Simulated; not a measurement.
# C₂H₃NO: single points with varied inputs

How do the results and run time of C₂H₃NO respond when the settings are drawn wide?

Method: the settings change from run to run; program: unnamed code, Gaussian basis.

## 1. The molecule

The structure was relaxed beforehand with PBE0-D4 in a triple-zeta def2 set.

SMILES `NC#CO`, 7 atoms, charge 0, spin multiplicity 1.

Atoms are counted from 1 here; the program's logs count them from 0.

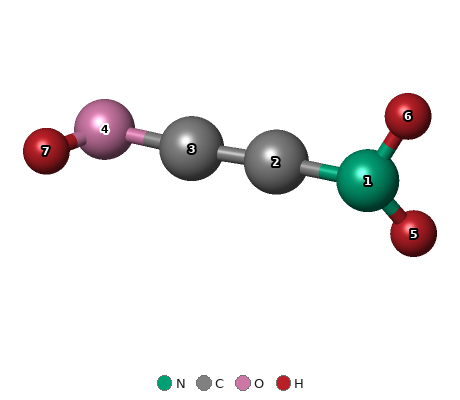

The structure; nitrogen teal, carbon grey, oxygen pink, hydrogen red; atoms are numbered from 1 in the order of the file.

## 2. r2SCAN50/cc-pVTZ-DK

Set apart from the defaults: multiplicity 3, a grid of angular degree 23.

Input file in.yaml:

```yaml
crystal:
  periodic: [false, false, false]
  atoms:
    - {symbol: N, position_ang: [-0.577509, 1.461705, -0.134949]}
    - {symbol: C, position_ang: [-0.118437, 0.196795, -0.019163]}
    - {symbol: C, position_ang: [0.377628, -0.892684, 0.066457]}
    - {symbol: O, position_ang: [0.783568, -2.133936, 0.184948]}
    - {symbol: H, position_ang: [-1.182788, 1.622337, -0.926115]}
    - {symbol: H, position_ang: [-0.961100, 1.852923, 0.712301]}
    - {symbol: H, position_ang: [1.739936, -2.175239, 0.070821]}
basis:
  gaussian: {orbitals: cc-pVTZ-DK, final_grid: {core_spheres: 8, valence_spheres: 7, degree: 23}}
magnetization: {spin_polarized: true, initial_magnetization: 2}
hamiltonian: {xc: {name: r2SCAN50}}
output: {forces: true}
```

Started as:

```sh
$ dft run in.yaml --threads 2 --pin off --events-out ev --progress --plain --max-ram 4352MiB
```

The program printed:

```text
Functional definition: r2SCAN50
  name "r2SCAN50"
  cite "Bursch, Neugebauer, Ehlert & Grimme, J. Chem. Phys. 156, 134105 (2022) doi:10.1063/5.0086040"
  cite "Furness, Kaplan, Ning, Perdew & Sun, J. Phys. Chem. Lett. 11, 8208 (2020) doi:10.1021/acs.jpclett.0c02405"
  cite "Furness, Kaplan, Ning, Perdew & Sun, J. Phys. Chem. Lett. 11, 9248 (2020) doi:10.1021/acs.jpclett.0c03077"
  parent r2scan
  parameter a = 0.5
  parameter k0 = 0.174
  parameter k1 = 0.065
  parameter a1 = 4.9479
  exchange = (1 - a)*r2scan_x(k0 = k0, k1 = k1, a1 = a1) + a*exact_x
  correlation = r2scan_c
964 factors; their error is unknown
mean field evaluation 1: about -5647.6046 eV, gradient 3.0e1 eV
mean field evaluation 2: about -5648.9266 eV, gradient 2.7e1 eV
mean field evaluation 4: about -5651.5184 eV, gradient 3.2e0 eV
mean field evaluation 8: about -5651.6031 eV, gradient 2.4e-1 eV
mean field evaluation 16: about -5651.6168 eV, gradient 6.2e-2 eV
mean field evaluation 32: about -5651.6599 eV, gradient 3.0e-6 eV
mean field evaluation 64: about -5651.6406 eV, gradient 1.4e0 eV
mean field -5651.81314407 eV, -207.7003021082 hartree, gradient 3.6e-6 eV, S^2 2.050201; 10 other end points of the search recorded, 0 dependent functions left out
the calculation of the forces begins
reference -5651.81314950 eV, -207.7003023075 hartree; 16, 14 occupied and 146, 148 virtual orbitals, 964 factors
Total energy: -5651.81314950 eV, -207.7003023075 hartree
Relativity: scalar
Atom 0 at    -0.577509     1.461705    -0.134949 Å, force     1.152918    -4.500470     0.475948 eV/Å
Atom 1 at    -0.118437     0.196795    -0.019163 Å, force    -0.262652     3.667443    -0.474142 eV/Å
Atom 2 at     0.377628    -0.892684     0.066457 Å, force     0.872940    -2.866967     0.283330 eV/Å
Atom 3 at     0.783568    -2.133936     0.184948 Å, force    -0.053901     1.573725    -0.216320 eV/Å
Atom 4 at    -1.182788     1.622337    -0.926115 Å, force    -0.918381     0.754071    -2.362270 eV/Å
Atom 5 at    -0.961100     1.852923     0.712301 Å, force    -0.290342     1.399659     2.220465 eV/Å
Atom 6 at     1.739936    -2.175239     0.070821 Å, force    -0.500581    -0.027461     0.072989 eV/Å
Dipole moment:     0.886818    -0.875139     0.006612 e Å
```

It took 13 s on 2 threads of Intel Xeon Platinum 8488C, shared host; peak memory 0.48 GiB.

Largest force 4.670 eV/Å, dipole 5.98 D, ⟨S²⟩ 2.050.

## 3. B2PLYP/aug-cc-pVTZ

Changes to in.yaml since step 2:

```diff
@@ -11,5 +11,3 @@
 basis:
-  gaussian: {orbitals: cc-pVTZ-DK, final_grid: {core_spheres: 8, valence_spheres: 7, degree: 23}}
-magnetization: {spin_polarized: true, initial_magnetization: 2}
-hamiltonian: {xc: {name: r2SCAN50}}
-output: {forces: true}
+  gaussian: {orbitals: aug-cc-pVTZ}
+hamiltonian: {xc: {name: B2PLYP}}
```

The command is unchanged.

The program printed:

```text
Functional definition: B2PLYP
  name "B2PLYP"
  cite "Grimme, J. Chem. Phys. 124, 034108 (2006) doi:10.1063/1.2148954"
  cite "Becke, Phys. Rev. A 38, 3098 (1988) doi:10.1103/PhysRevA.38.3098"
  cite "Lee, Yang & Parr, Phys. Rev. B 37, 785 (1988) doi:10.1103/PhysRevB.37.785"
  parameter a = 0.53
  parameter c = 0.27
  exchange = (1 - a)*b88_x + a*exact_x
  correlation = (1 - c)*lyp_c + c*(mp2_os + mp2_ss)
1484 factors; integrals over basis functions are off by at most 1.1e-3 eV
mean field evaluation 1: about -5643.4322 eV, gradient 5.1e1 eV
mean field evaluation 2: about -5643.4330 eV, gradient 5.1e1 eV
mean field evaluation 4: about -5648.3157 eV, gradient 7.0e0 eV
mean field evaluation 8: about -5648.4200 eV, gradient 7.8e-1 eV
mean field evaluation 16: about -5648.4213 eV, gradient 1.8e-4 eV
mean field -5648.42134215 eV, -207.5756556864 hartree, gradient 2.2e-6 eV, S^2 0.000000; 0 other end points of the search recorded, 0 dependent functions left out
4 core orbitals not correlated: weight in the atoms' cores, before any rotation towards them, 1.000 or more for the frozen orbitals, at most 0.000 for the correlated occupied ones
reference -5648.42151454 eV, -207.5756620215 hartree; 11, 11 occupied and 238, 238 virtual orbitals, 1484 factors
second order -25.16966856 eV of doubles, -0.00000000 eV of singles
Total energy: -5655.21732505 eV, -207.8254034515 hartree
```

It took 6.5 s on 2 threads of Intel Xeon Platinum 8488C, shared host; peak memory 0.7 GiB.

## 4. B97/ANO-RCC-VTZP

Options: atoms shaken by 0.03 Å, relativity set to scalar, the search for lower states set to off.

Input file in.yaml:

```yaml
crystal:
  periodic: [false, false, false]
  atoms:
    - {symbol: N, position_ang: [-0.563058, 1.375151, -0.114597]}
    - {symbol: C, position_ang: [-0.124444, 0.235948, -0.027835]}
    - {symbol: C, position_ang: [0.355207, -0.945815, 0.018272]}
    - {symbol: O, position_ang: [0.754799, -2.108415, 0.172446]}
    - {symbol: H, position_ang: [-1.153838, 1.648927, -0.967981]}
    - {symbol: H, position_ang: [-0.958399, 1.862980, 0.727785]}
    - {symbol: H, position_ang: [1.749391, -2.182534, 0.084102]}
basis:
  gaussian: {orbitals: ANO-RCC-VTZP}
hamiltonian: {xc: {name: B97}, pseudopotentials: {relativity: scalar}}
scf: {lower_state_search: off}
```

The command is unchanged.

The program printed:

```text
Functional definition: B97
  name "B97"
  cite "Becke, J. Chem. Phys. 107, 8554 (1997) doi:10.1063/1.475007"
  parameter cx = 0.1943
  parameter cx0 = 0.8094
  parameter cx1 = 0.5073
  parameter cx2 = 0.7481
  parameter css0 = 0.1737
  parameter css1 = 2.3487
  parameter css2 = -2.4868
  parameter cos0 = 0.9454
  parameter cos1 = 0.7471
  parameter cos2 = -4.5961
  exchange = spin_sum(e_x_unif_s*poly(b97_u_x, cx0, cx1, cx2)) + cx*exact_x
  correlation = spin_sum(e_c_pw_same_spin*poly(b97_u_same, css0, css1, css2))
      + integral(e_c_pw_opposite_spin*poly(b97_u_opposite, cos0, cos1, cos2))
these checks for a lower state are left out or cut short: stability, starts, cluster_reference, orbital_swaps, neighbouring_geometries, increment
1036 factors; their error is unknown
mean field evaluation 1: about -5651.5995 eV, gradient 6.5e1 eV
mean field evaluation 2: about -5643.1372 eV, gradient 8.7e1 eV
mean field evaluation 4: about -5659.6053 eV, gradient 1.0e1 eV
mean field evaluation 8: about -5659.8289 eV, gradient 1.2e-1 eV
mean field evaluation 16: about -5659.8201 eV, gradient 9.3e-5 eV
mean field -5659.82009322 eV, -207.9945520619 hartree, gradient 3.4e-6 eV, S^2 0.000000; 0 other end points of the search recorded, 0 dependent functions left out
reference -5659.82012586 eV, -207.9945532616 hartree; 15, 15 occupied and 147, 147 virtual orbitals, 1036 factors
Total energy: -5659.82012586 eV, -207.9945532616 hartree
Relativity: scalar
Checks for a lower state left out: stability, starts, cluster_reference, orbital_swaps, neighbouring_geometries, increment
```

Wall time 2.5 s (2 threads of Intel Xeon Platinum 8488C, shared host); peak memory 0.29 GiB.

## 5. r2SCANh/def2-TZVPP

Set apart from the defaults: multiplicity 3, restricted open-shell orbitals, D4 dispersion.

Input file in.yaml:

```yaml
crystal:
  periodic: [false, false, false]
  atoms:
    - {symbol: N, position_ang: [-0.577509, 1.461705, -0.134949]}
    - {symbol: C, position_ang: [-0.118437, 0.196795, -0.019163]}
    - {symbol: C, position_ang: [0.377628, -0.892684, 0.066457]}
    - {symbol: O, position_ang: [0.783568, -2.133936, 0.184948]}
    - {symbol: H, position_ang: [-1.182788, 1.622337, -0.926115]}
    - {symbol: H, position_ang: [-0.961100, 1.852923, 0.712301]}
    - {symbol: H, position_ang: [1.739936, -2.175239, 0.070821]}
basis:
  gaussian: {orbitals: def2-TZVPP}
magnetization: {spin_polarized: false, initial_magnetization: 2}
hamiltonian: {xc: {name: r2SCANh}, dispersion: d4}
output: {forces: true}
```

Same command.

The program printed:

```text
Functional definition: r2SCANh
  name "r2SCANh"
  cite "Bursch, Neugebauer, Ehlert & Grimme, J. Chem. Phys. 156, 134105 (2022) doi:10.1063/5.0086040"
  cite "Furness, Kaplan, Ning, Perdew & Sun, J. Phys. Chem. Lett. 11, 8208 (2020) doi:10.1021/acs.jpclett.0c02405"
  cite "Furness, Kaplan, Ning, Perdew & Sun, J. Phys. Chem. Lett. 11, 9248 (2020) doi:10.1021/acs.jpclett.0c03077"
  parent r2scan
  parameter a = 0.1
  parameter k0 = 0.174
  parameter k1 = 0.065
  parameter a1 = 4.9479
  exchange = (1 - a)*r2scan_x(k0 = k0, k1 = k1, a1 = a1) + a*exact_x
  correlation = r2scan_c
843 factors; their error is unknown
mean field evaluation 1: about -5642.6991 eV, gradient 5.6e1 eV
mean field evaluation 2: about -5637.7526 eV, gradient 7.2e1 eV
mean field evaluation 4: about -5648.1790 eV, gradient 2.5e1 eV
mean field evaluation 8: about -5650.0979 eV, gradient 8.7e0 eV
mean field evaluation 16: about -5642.7028 eV, gradient 5.6e1 eV
mean field evaluation 32: about -5491.8557 eV, gradient 1.4e2 eV
mean field evaluation 64: about -5650.5629 eV, gradient 1.4e0 eV
mean field evaluation 96: about -5642.7414 eV, gradient 5.2e1 eV
mean field evaluation 128: about -5650.5196 eV, gradient 7.1e-2 eV
mean field -5650.58165833 eV, -207.6550458418 hartree, gradient 1.6e-5 eV, S^2 2.000000; 12 other end points of the search recorded, 0 dependent functions left out
the calculation of the forces begins
reference -5650.58167129 eV, -207.6550463181 hartree; 16, 14 occupied and 150, 152 virtual orbitals, 843 factors
Total energy: -5650.60413577 eV, -207.6558718725 hartree
Atom 0 at    -0.577509     1.461705    -0.134949 Å, force     0.623528    -3.343902     0.377164 eV/Å
Atom 1 at    -0.118437     0.196795    -0.019163 Å, force    -2.300099     6.421970    -0.594820 eV/Å
Atom 2 at     0.377628    -0.892684     0.066457 Å, force     3.054261    -5.253629     0.325614 eV/Å
Atom 3 at     0.783568    -2.133936     0.184948 Å, force    -3.047501     0.889346     0.247267 eV/Å
Atom 4 at    -1.182788     1.622337    -0.926115 Å, force    -0.522430     0.562314    -1.339142 eV/Å
Atom 5 at    -0.961100     1.852923     0.712301 Å, force    -0.167231     0.937533     1.234388 eV/Å
Atom 6 at     1.739936    -2.175239     0.070821 Å, force     2.359470    -0.213632    -0.250471 eV/Å
Dipole moment:    -0.241540     0.287663    -0.008703 e Å
```

Wall time 32 s (2 threads of Intel Xeon Platinum 8488C, shared host); peak memory 0.59 GiB.

Largest force 6.847 eV/Å, dipole 1.80 D.

## 6. PBE0-DH/aug-pcseg-2

This run has coordinates scaled by 1.12, finite nuclei, high accuracy.

Input file in.yaml:

```yaml
crystal:
  periodic: [false, false, false]
  atoms:
    - {symbol: N, position_ang: [-0.646810, 1.637110, -0.151143]}
    - {symbol: C, position_ang: [-0.132649, 0.220410, -0.021463]}
    - {symbol: C, position_ang: [0.422944, -0.999806, 0.074432]}
    - {symbol: O, position_ang: [0.877596, -2.390008, 0.207142]}
    - {symbol: H, position_ang: [-1.324723, 1.817017, -1.037248]}
    - {symbol: H, position_ang: [-1.076432, 2.075274, 0.797777]}
    - {symbol: H, position_ang: [1.948728, -2.436267, 0.079319]}
basis:
  gaussian: {orbitals: aug-pcseg-2, nuclear_model: gaussian}
hamiltonian: {xc: {name: PBE0-DH}}
accuracy: high
```

The command is unchanged.

The program printed:

```text
Functional definition: PBE0-DH
  name "PBE0-DH"
  cite "Brémond & Adamo, J. Chem. Phys. 135, 024106 (2011) doi:10.1063/1.3604569"
  cite "Perdew, Burke & Ernzerhof, Phys. Rev. Lett. 77, 3865 (1996) doi:10.1103/PhysRevLett.77.3865"
  parameter a = 1/2
  parameter c = 1/8
  exchange = (1 - a)*pbe_x + a*exact_x
  correlation = (1 - c)*pbe_c + c*(mp2_os + mp2_ss)
3835 factors; integrals over basis functions are off by at most 3.3e-9 eV
mean field evaluation 1: about -5643.1617 eV, gradient 4.1e1 eV
mean field evaluation 2: about -5643.1623 eV, gradient 4.1e1 eV
mean field evaluation 4: about -5646.4169 eV, gradient 9.3e0 eV
mean field evaluation 8: about -5646.6198 eV, gradient 2.5e-1 eV
mean field evaluation 16: about -5646.6201 eV, gradient 1.0e-4 eV
mean field -5646.62007373 eV, -207.5094602932 hartree, gradient 1.3e-8 eV, S^2 0.000000; 0 other end points of the search recorded, 0 dependent functions left out
4 core orbitals not correlated: weight in the atoms' cores, before any rotation towards them, 1.000 or more for the frozen orbitals, at most 0.000 for the correlated occupied ones
reference -5646.62007719 eV, -207.5094604202 hartree; 11, 11 occupied and 238, 238 virtual orbitals, 3835 factors
second order -26.90324653 eV of doubles, -0.00000000 eV of singles
Total energy: -5649.98298301 eV, -207.6330449295 hartree
```

Run time: 22 s. Hardware: 2 threads of Intel Xeon Platinum 8488C, shared host; peak memory 1.7 GiB.

(Continued in part 2 of 2.)
